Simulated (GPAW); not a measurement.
```cif
data_structure
_symmetry_space_group_name_H-M 'P 1'
_symmetry_Int_Tables_number 1
_cell_length_a 3.0017
_cell_length_b 3.0017
_cell_length_c 17.3001
_cell_angle_alpha 90.000
_cell_angle_beta 90.000
_cell_angle_gamma 120.000
_cell_volume 134.99
loop_
_atom_site_label
_atom_site_type_symbol
_atom_site_fract_x
_atom_site_fract_y
_atom_site_fract_z
_atom_site_occupancy
Al1 Al 0.00000 0.00000 0.30674 1
Al2 Al 0.66667 0.33333 0.64007 1
Al3 Al 0.33333 0.66667 0.97341 1
Al4 Al 0.66667 0.33333 0.14039 1
Al5 Al 0.33333 0.66667 0.47373 1
Al6 Al 0.00000 0.00000 0.80706 1
O1 O 0.00000 0.00000 0.19349 1
O2 O 0.66667 0.33333 0.52683 1
O3 O 0.33333 0.66667 0.86016 1
O4 O 0.33333 0.66667 0.08454 1
O5 O 0.00000 0.00000 0.41788 1
O6 O 0.66667 0.33333 0.75121 1
O7 O 0.66667 0.33333 0.30516 1
O8 O 0.33333 0.66667 0.63849 1
O9 O 0.00000 0.00000 0.97183 1
```

Space group R3m; a structure from a database of computed crystals, not necessarily the ambient phase; computed pressure about 10 GPa in this cell.

Theory: Kohn-Sham DFT of a periodic cell, PBE, GPAW PAW data sets (gpaw-data 1.2.1) (GPAW).

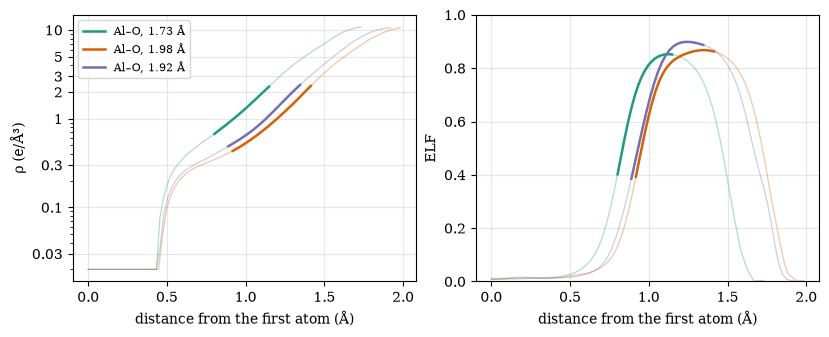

Al₂O₃. Valence electron density and electron localisation function along straight lines between neighbouring atoms. Thin, pale parts lie inside the atomic spheres.

Core electrons are frozen (PAW), and the valence fields are smoothed inside the atomic spheres.

Question: What can be read from the curves?

Answer: Al–O (1.73 Å): ρ is about 0.83 e/Å³ halfway; the ELF peaks at about 0.85 in the valence shell of O, 0.6 Å from its nucleus, and is about 0.60 at the midpoint.
Al–O (1.98 Å): ρ at the midpoint is about 0.52 e/Å³; the ELF peaks at about 0.85 in the valence shell of O, 0.6 Å from its nucleus, and is about 0.60 at the midpoint.
Al–O (1.92 Å): ρ is about 0.58 e/Å³ halfway; the ELF peaks at about 0.90 in the valence shell of O, 0.7 Å from its nucleus, and is about 0.60 at the midpoint.

Cost: the PBE single point behind this (5 atoms in its input) needed 5.5 min of wall time on one thread of Intel Xeon at 2.7 GHz. The host was shared with other jobs.
